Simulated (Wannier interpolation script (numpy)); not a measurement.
# Berry curvature of CrO₂

CrO₂ in the tetragonal space group P4₂/mnm; a = 4.421 Å and c = 2.917 Å. The curvature comes from a PBE run with spin–orbit coupling in the unnamed code, interpolated by Wannier functions on 3 × 3 × 4 k-points. The map shows the z component of the Berry curvature of the filled states on the plane through Γ at right angles to y, over one repeat of the reciprocal lattice. Here x lies along a and z along c. The majority spins point along +z; turning them round would reverse the colours.

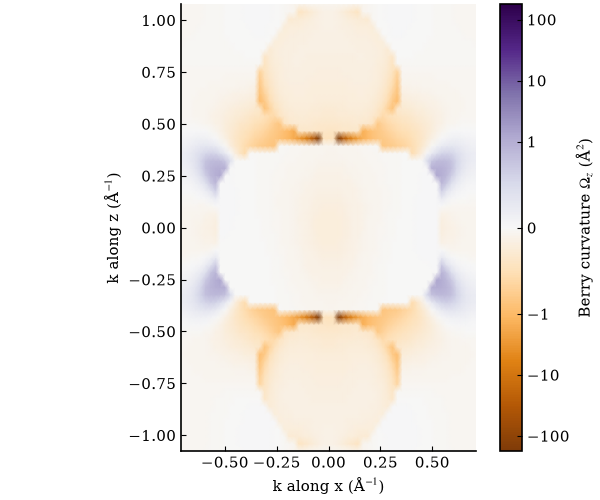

The curvature is very uneven: less than 0.2 % of the points hold half of its total size. Sampled on 61 × 61 points, the values run from −178 to 1.3 Å², and the colour scale is logarithmic away from zero. The points lie 0.024 Å⁻¹ apart; finer structure doesn't show, so thin lines can break up into dashes, and the extremes depend on the spacing. Large values arise where a filled and an empty band nearly touch. Sums over the zone, such as the Hall conductivity, therefore need dense meshes.

Values given without a source come from calculations.

Cost of the run (Wannier interpolation script, sums over meshes up to 75×75×100, PBE, spin-orbit, CrO2, 6 atoms, k-mesh 3×3×4, cutoff 900 eV): 2.2 min of wall time on 8 threads of Arm Neoverse V2, shared host. The earlier runs whose files it reads are not counted.
